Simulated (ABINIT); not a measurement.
# Bands of BaS along high-symmetry lines

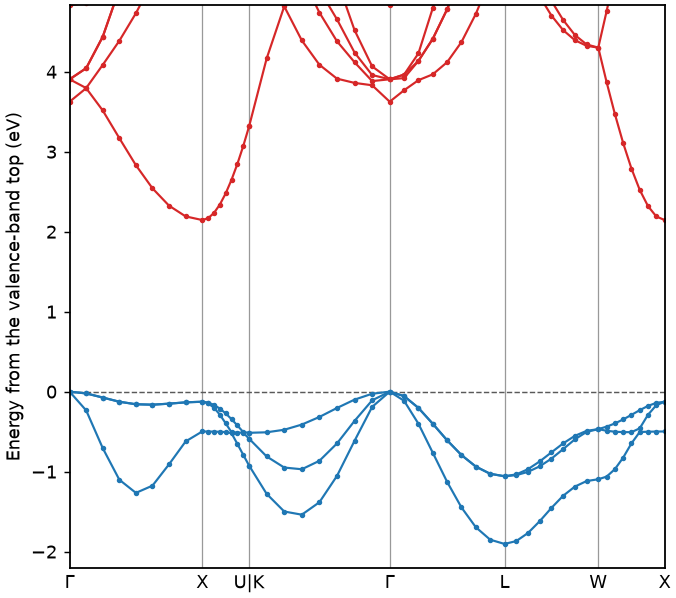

BaS, cubic, space group Fm3̄m (No. 225), with a = 6.388 Å. The plot shows bands calculated in ABINIT with the PBE functional (a plane-wave cutoff of 544 eV). Dots are the computed points. Zero is the top of the valence band.

Along this path the valence-band top lies at Γ and the conduction-band bottom at X. The gap between them is 2.15 eV and indirect; the smallest vertical gap is 2.27 eV, at X. The top valence bands (3 of them) reach down to −1.9 eV. Gaps from PBE tend to fall short of measured ones, often by a third or more. Spin–orbit coupling isn't included.

| point | highest filled (eV) | lowest empty (eV) | difference (eV) |
| --- | --- | --- | --- |
| Γ | 0.00 | 3.63 | 3.63 |
| X | −0.13 | 2.15 | 2.27 |
| U | −0.51 | 3.32 | 3.83 |
| K | −0.51 | 3.32 | 3.83 |
| L | −1.06 | 5.58 | 6.63 |
| W | −0.47 | 4.30 | 4.77 |

Some of these levels lie outside the frame of the plot.

Wall times in the study that this comes from, which may hold more runs than are used here (ABINIT, PBE, BaS, 2 atoms, cutoff 20 Ha), all on 4 MPI ranks of Arm Neoverse V1, shared host:

| run | k-mesh | wall time |
| --- | --- | --- |
| SCF | 6×6×6 | 5.5 s |
| bands | – | 8 s |

Each time is that of one step. Some steps read the files of earlier runs, which need not all be listed here.
